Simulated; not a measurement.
Consider TiFe (interface cell).

Input

```
crystal:
  lattice:
    - [2.9543493449, 0.0, 0.0]
    - [0.0, 4.1780809115, 0.0]
    - [0.0, 0.0, 16.9436317319]
  atoms:
    - { symbol: Ti, position: [0.5, 0.5, 0.0047880618] }
    - { symbol: Ti, position: [0.5, 0.0, 0.125241072] }
    - { symbol: Fe, position: [0.0, 0.0, 0.0012873074] }
    - { symbol: Fe, position: [0.0, 0.5, 0.1257687233] }
    - { symbol: Ti, position: [0.5, 0.5, 0.249758928] }
    - { symbol: Ti, position: [0.5, 1.0, 0.3702119382] }
    - { symbol: Fe, position: [0.0, 0.0, 0.2492312767] }
    - { symbol: Fe, position: [0.0, 0.5, 0.3737126926] }
    - { symbol: Fe, position: [0.5, 0.5, 0.5012873074] }
    - { symbol: Fe, position: [0.5, 1.0, 0.6257687233] }
    - { symbol: Ti, position: [0.0, 0.0, 0.5047880618] }
    - { symbol: Ti, position: [0.0, 0.5, 0.625241072] }
    - { symbol: Fe, position: [0.5, 0.5, 0.7492312767] }
    - { symbol: Fe, position: [0.5, 0.0, 0.8737126926] }
    - { symbol: Ti, position: [0.0, 0.0, 0.749758928] }
    - { symbol: Ti, position: [0.0, 0.5, 0.8702119382] }
basis:
  ecutwfc: 420
kpoints:
  mp_grid: { grid: [21, 12, 4] }
hamiltonian:
  xc: pbe
scf:
  occupations: { method: gaussian, width: 0.1 }
output:
  forces: true
  stress: true
  eigenvalues: true
  write_density: true
  write_potential: true
  elf: true
  volumetric_format: npy
```

Run with:

```sh
dft run input.yaml --threads 2 --pin off --max-ram 5120MiB --backend cpu --events-out ev --progress --plain --runs-dir out
```

Computed without spin polarisation.

Theory: DFT PBE, scalar-relativistic, plane waves, PAW.

### What will maps of the valence pseudo-density and electron localisation function show?

Ti–Fe (2.56 Å): the density is about 0.31 e/Å³ at the midpoint; the ELF is about 0.25 at the midpoint; no shared electron pair shows on this line.

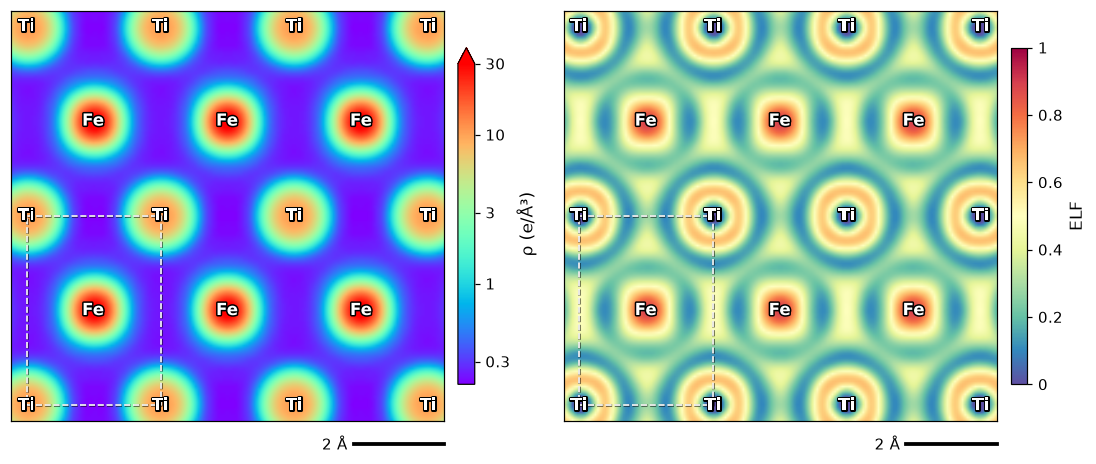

Computed valence pseudo-density and electron localisation function on the (001) plane of the calculation cell, in this order. 

The density is the valence pseudo-density of a PAW calculation; it isn't the true density close to the nuclei.

Run time: the PBE single point behind this (16 atoms in its input) needed 5.5 min of wall time on 2 threads of Arm Neoverse V2, with a peak memory of 3.9 GiB. The host was shared, so the time is rough. The program was a development build.
